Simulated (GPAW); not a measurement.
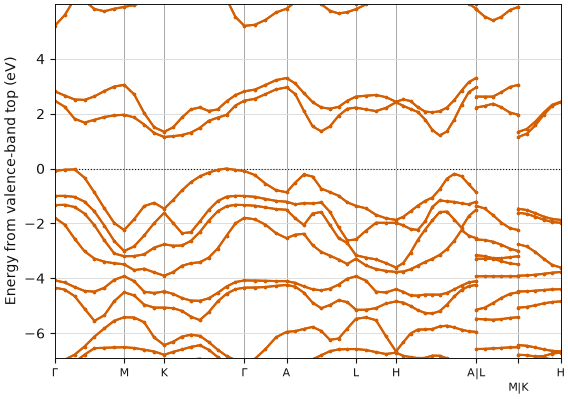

Band structure. Energies are counted from the top of the valence band.

Calculation on CdI2-type PtS₂, space group P-3m1 (No. 164), 3 atoms in the cell; a = 3.543 Å, c = 5.039 Å (hexagonal axes).

GPAW 26.7.0; r2SCAN, GPAW PAW data sets (gpaw-data 1.2.1), spin-orbit coupling, no magnetisation, 6×6×4 k mesh, 600 eV cutoff.

**Is there a gap? Give its size, its kind and where the band edges lie.**

The bands leave a gap. The gap along this path is 1.15 eV and indirect, from the valence-band top between K and Γ to the conduction-band bottom at K; the smallest direct gap is 1.72 eV, between H and A. At Γ the top valence band lies only 0.09 eV lower.

**How much do the top valence band and the lowest conduction band disperse along the path?**

The top valence band spans 2.2 eV and the lowest conduction band 1.8 eV.

Spin-orbit coupling was added after a scalar SCF, so levels and gaps hold it while energy, forces, pressure and moments don't. This program's spin-orbit splittings come out too wide for heavy elements. The PAW data sets were made with another functional. LDA, GGA and most meta-GGA functionals understate gaps. The cell is at 9 GPa in this functional.

Cost: the r2SCAN band structure behind this (3 atoms in its input) took 3.6 min of wall time on one thread of Arm Neoverse V1. The host was shared with other jobs, which can slow a run.
